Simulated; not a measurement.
# AlAs (F-43m): ε∞ against k divisions along a1, fitted and tested on a withheld row

System: AlAs (F-43m), 1 Al and 1 As in the cell. Cell as run: a = 3.980, b = 3.980, c = 3.980 Å, angles 60.0, 60.0, 60.0°, 2 atoms. From the study “AlAs (F-43m): the dielectric response against the k mesh”.

Method: DFT LDA, scalar-relativistic, plane waves, PAW; PAW set soft_1. Settings shared by all rows: cutoff 420 eV. The highest mode without the field stays within 1 cm⁻¹ of its last value from 6 divisions on. The PAW files were made for PBE; the program adapts parts of them to the functional of the run, but their partial waves stay those of PBE, an approximation that was not tested in this session. Only the zone centre was solved, so an instability at another wavevector cannot show here.

One cell throughout; the field response is solved on the k mesh of the run itself.

The table, with one value held back:

| k divisions along a1 | ε∞ |
| --- | --- |
| 4 | 7.924 |
| 6 | ? |
| 8 | 9.221 |
| 10 | 9.356 |
| 12 | 9.406 |
| 14 | 9.425 |
| 16 | 9.432 |
| 20 | 9.437 |

What ε∞ should the row at k divisions along a1 = 6 hold? Fit a suitable law to the other rows.

**Law.** In an insulator the error of a k mesh falls about exponentially with the number of divisions N, so ε∞ is a straight line in u = exp(−N/N₀); trying N₀ in steps of 0.1 on the rows given, the residuals are least at N₀ = 2. Only rows from 6 divisions up are used. In symbols, ε∞ = c0 + c1 u.

**Fit.** Least squares on 6 rows: the means are 0.00480424 for u and 9.3795 for the value; the sums about the means are Sxx = 2.4948e-4 and Sxy = -0.00293403. So c1 = Sxy/Sxx = -11.7605 and c0 = 9.3795 − c1 × 0.00480424 = 9.436.

| k divisions along a1 | computed | fit | computed − fit |
| --- | --- | --- | --- |
| 8 | 9.221 | 9.2206 | 0.0004 |
| 10 | 9.356 | 9.3568 | -0.0008 |
| 12 | 9.406 | 9.4068 | -0.0008 |
| 14 | 9.425 | 9.4253 | -0.0003 |
| 16 | 9.432 | 9.4321 | -0.0001 |
| 20 | 9.437 | 9.4355 | 0.0015 |

The intercept, 9.436, is this law's estimate for an infinitely dense mesh, but the densest mesh of the table has already passed it, so one exponential fails in the tail.

**Prediction.** At k divisions along a1 = 6 the law predicts 8.8505. The computed value is 8.857, 0.0065 above the prediction (0.1 % of it). The row lies beyond the fitted rows, so this is an extrapolation. The miss is 8.1 times the rms residual of the fit, 0.0008.

So the prediction fails: the law follows the fitted rows but not this one.

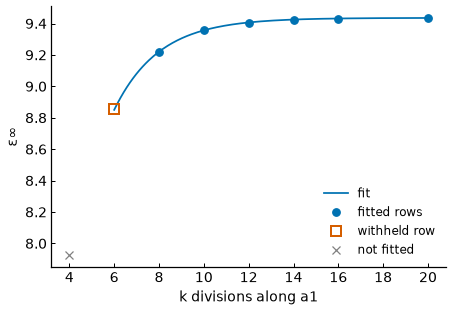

The rows, the fitted law and the withheld row.

Wall times in the study that this comes from, which may hold more runs than are used here (LDA, AlAs, 2 atoms, cutoff 420 eV), all on 4 threads of AMD EPYC 7B13 (Zen 3), shared host:

| run | k-mesh | runs | wall time |
| --- | --- | --- | --- |
| cell relaxation | 8×8×8 | 2 | 1.3 to 2.3 s each |
| DFPT phonons | 4×4×4 | 1 | 2.1 s |
| DFPT phonons | 6×6×6 | 1 | 3.8 s |
| DFPT phonons | 8×8×8 | 1 | 6.6 s |
| DFPT phonons | 10×10×10 | 1 | 11 s |
| DFPT phonons | 12×12×12 | 1 | 17 s |
| DFPT phonons | 14×14×14 | 1 | 26 s |
| DFPT phonons | 16×16×16 | 1 | 37 s |
| DFPT phonons | 20×20×20 | 1 | 70 s |

[Hosts, paths, dates, database ids (printed as entryN), source tags and the programs' standing remarks are cut or masked in the printed files.]
